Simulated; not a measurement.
# Counting the atoms in a cell of NbAgO₃

NbAgO₃ (space group P4/mbm, No. 127), a = 5.501 Å and c = 3.952 Å. This is the relaxed structure, by PBEsol.

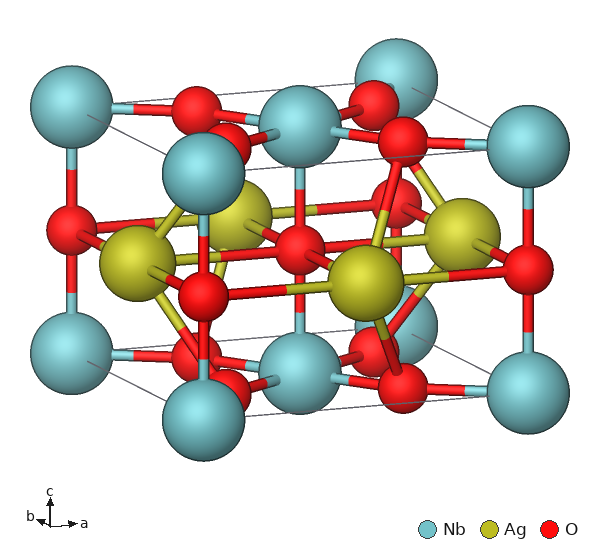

An atom on a face belongs half to this cell, one on an edge a quarter and one at a corner an eighth, since the neighbouring cells share it. That gives:

| element | place | drawn | share of each | atoms |
| --- | --- | --- | --- | --- |
| Nb | at a corner | 8 | 1/8 | 1 |
| Nb | on a face | 2 | 1/2 | 1 |
| Ag | on a face | 4 | 1/2 | 2 |
| O | on an edge | 4 | 1/4 | 1 |
| O | on a face | 8 | 1/2 | 4 |
| O | inside | 1 | 1 | 1 |

So the cell holds 2 Nb, 2 Ag and 6 O, which is two formula units of NbAgO₃.

Its volume is 119.58 Å³ and the atoms in it weigh 497.54 u, so the density is 497.54 × 1.6605 / 119.58 = 6.91 g/cm³.

Run time: 13 s on 4 threads of Arm Neoverse V2, shared host (cell relaxation, PBEsol, NbAgO3, 10 atoms, k-mesh 6×6×8, cutoff 420 eV).
